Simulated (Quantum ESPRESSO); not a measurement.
# Electronic density of states of 1H-WTe₂ monolayer

1H-WTe₂ monolayer, a = 3.561 Å in the plane. Computed with LDA in Quantum ESPRESSO (a plane-wave cutoff of 544 eV and 12 × 12 × 1 k-points). The curves are smoothed (Gaussian, σ = 0.15 eV). Zero is the top of the valence band.

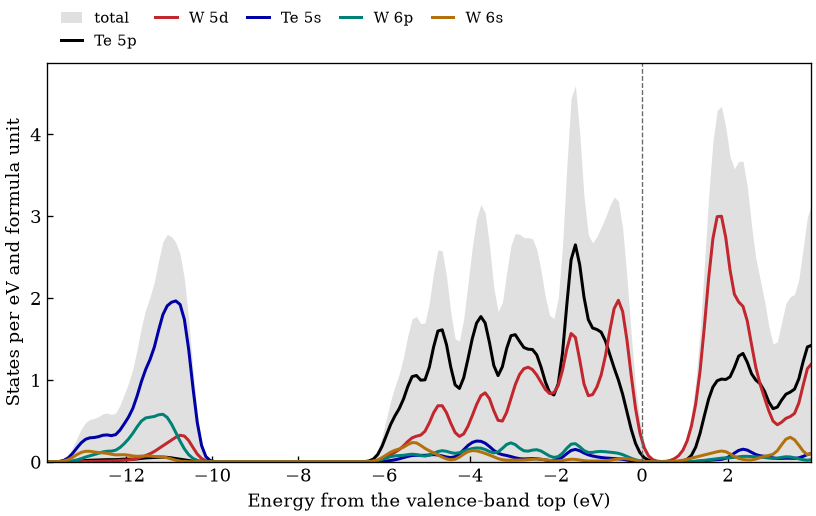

At the top of the valence band, within 1 eV of its edge, the states are a mix of W 5d (56 %) and Te 5p (37 %). A gap of 0.9 eV follows; the lowest empty states (up to 1.5 eV above the edge) are mostly W 5d (64 %) with Te 5p (27 %). The highest peak of filled states in the plot, at about −1.5 eV, is a mix of Te 5p (58 %) and W 5d (33 %). The filled states in the plot form two groups, 4.1 eV from each other: 14 electrons per formula unit between −6.1 and 0.0 eV (Te 5p leads) and 4 electrons per formula unit between −13.2 and −10.2 eV (Te 5s leads).

LDA as a rule gives too small a gap. The run has no spin–orbit coupling, which matters for W and Te. The stable form of such sheets is the distorted 1T′ one, which has next to no gap.

Wall times in the study that this comes from, which may hold more runs than are used here (LDA, Te2W, 3 atoms, k-mesh 12×12×1, cutoff 544.2 eV), all on 8 MPI ranks of Arm Neoverse N1, shared host:

| program | run | wall time |
| --- | --- | --- |
| Quantum ESPRESSO's pw.x | SCF | 30 s |
| Quantum ESPRESSO's projwfc.x | projections | 1.3 s |

Each time is that of one step. Some steps read the files of earlier runs, which need not all be listed here.

[This study's Quantum ESPRESSO runs used version 7.5.]
